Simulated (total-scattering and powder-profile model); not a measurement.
# Na₂RuO₃: G(r) from the crystal structure

Na₂RuO₃ in the monoclinic space group C2/c; a = 5.414 Å, b = 9.366 Å, c = 10.848 Å and β = 99.6°. The reduced pair distribution function G(r) below was computed from this structure for X-rays, with data up to Q = 30 Å⁻¹.

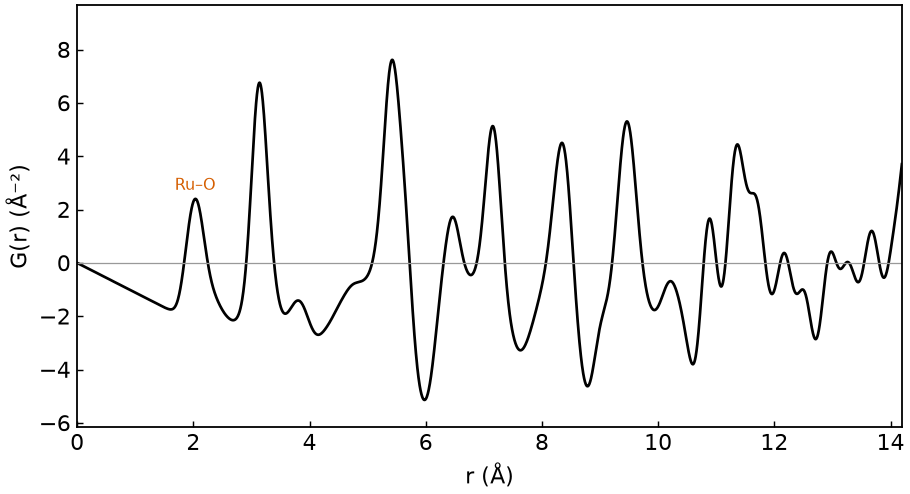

Ru–O pairs make the first peak, at 2.04 Å. In the structure Ru has on average six O neighbours at 1.89 to 2.12 Å. Na–O pairs at 2.19 to 2.46 Å lie under the same peak or beside it. Next come O–O pairs at 2.57 Å and Na–Na pairs at 2.57 Å. Below the first distance there are no pairs, so G(r) falls along −4πρ₀r, here with ρ₀ = 0.089 atoms/Å³. With X-rays a pair counts by the product of its electrons: Ru–Ru weighs 30 times as much as O–O.

```
 pair  distance (Å)  neighbours per first atom
 Ru–O  1.89 to 2.12                          6
 Na–O  2.19 to 2.46                          5
  O–O          2.57                          1
Na–Na          2.57                        0.5
 Na–O          2.69                        0.5
  O–O  2.75 to 3.18                          6
 Na–O          2.85                        0.5
```
